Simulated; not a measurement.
# H_Cl in NaCl by PBEsol and r²SCAN

H on a Cl site (H_Cl) in NaCl (Fm3̄m), in a supercell of 54 atoms, run with PBEsol and with r²SCAN, both on PBEsol geometries, the first with 2 × 2 × 2 k-points, the second with 1 × 1 × 1 k-points. Chemical potentials are those of the pure elements in each functional. For Cl that is the Cl-rich limit. Other conditions shift all charge states alike, by an amount that depends on the compounds of H too. Each panel has its own valence edge at zero. The table lists the levels that lie inside the gap in both.

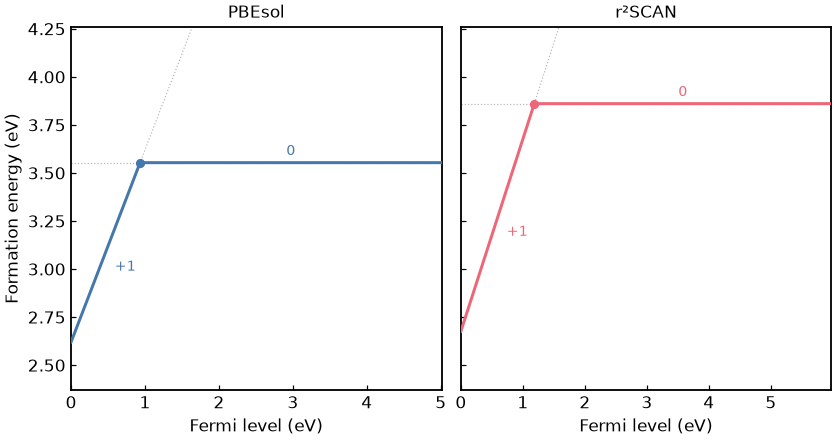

| level above the valence edge (eV) | PBEsol | r²SCAN |
| --- | --- | --- |
| ε(+1/0) | 0.93 | 1.18 |
| gap | 5.01 | 5.98 |

The gap opens from 5.01 eV in PBEsol to 5.98 eV in r²SCAN. Through the gap the lowest state goes +1 → 0 in both. ε(+1/0) moves up by 0.25 eV, counted from each one's valence edge. Under these conditions the neutral defect costs 3.55 eV in PBEsol and 3.86 eV in r²SCAN. The k-points differ too, so differences of a tenth of an eV needn't come from the functional. Charge states from +1 to −1 were run. Charges whose carriers would sit in a band of the host aren't drawn. Dotted lines continue the other charge states.

Unless a measurement is named, the values are calculated.

Measured cost of this study's runs, whether or not they are used above, all on 4 threads of Arm Neoverse V2, shared host:

| run | level | formula | atoms | charge | k-mesh | cutoff | runs | wall time |
| --- | --- | --- | --- | --- | --- | --- | --- | --- |
| relaxation of atoms | PBEsol, spin-polarised | Na27HCl26 | 54 | -1 to +1 | 1×1×1 | 420 eV | 2 | 89 s to 1.8 min each |
| relaxation of atoms | PBEsol | Na27HCl26 | 54 | 0 | 1×1×1 | 420 eV | 1 | 45 s |
| SCF | PBEsol | NaCl | 2 in the unit cell | 0 | 1×1×1 | 420 eV | 1 | 9.9 s |
| SCF and bands | PBEsol | NaCl | 2 | 0 | 9×9×9 | 420 eV | 2 | 0.62 to 0.65 s each |
| SCF and fields at the nuclei, from a saved state | PBEsol, spin-polarised | Na27HCl26 | 54 | -1 to +1 | 2×2×2 | 420 eV | 2 | 2.6 to 2.8 min each |
| SCF, from a saved state | PBEsol | Na27HCl26 | 54 | 0 | 2×2×2 | 420 eV | 3 | 59 to 65 s each |
| SCF | PBEsol | NaCl | 54 | 0 | 2×2×2 | 420 eV | 1 | 20 s |
| place-levels (post-processing) | PBEsol | Na27HCl26 | 54 | 0 | – | – | 1 | 0.33 s |
| SCF | r2SCAN, spin-polarised | Na27HCl26 | 54 | -1 to +1 | 1×1×1 | 500 eV | 2 | 89 s to 1.7 min each |
| SCF | r2SCAN | Na27HCl26 | 54 | 0 | 1×1×1 | 500 eV | 1 | 30 s |
| SCF and bands | r2SCAN | NaCl | 2 | 0 | 3×3×3 | 500 eV | 1 | 0.96 s |
| place-levels (post-processing) | r2SCAN | Na27HCl26 | 54 | 0 | – | – | 1 | 0.15 s |

Each time is that of one step. Some steps read the files of earlier runs, which need not all be listed here.
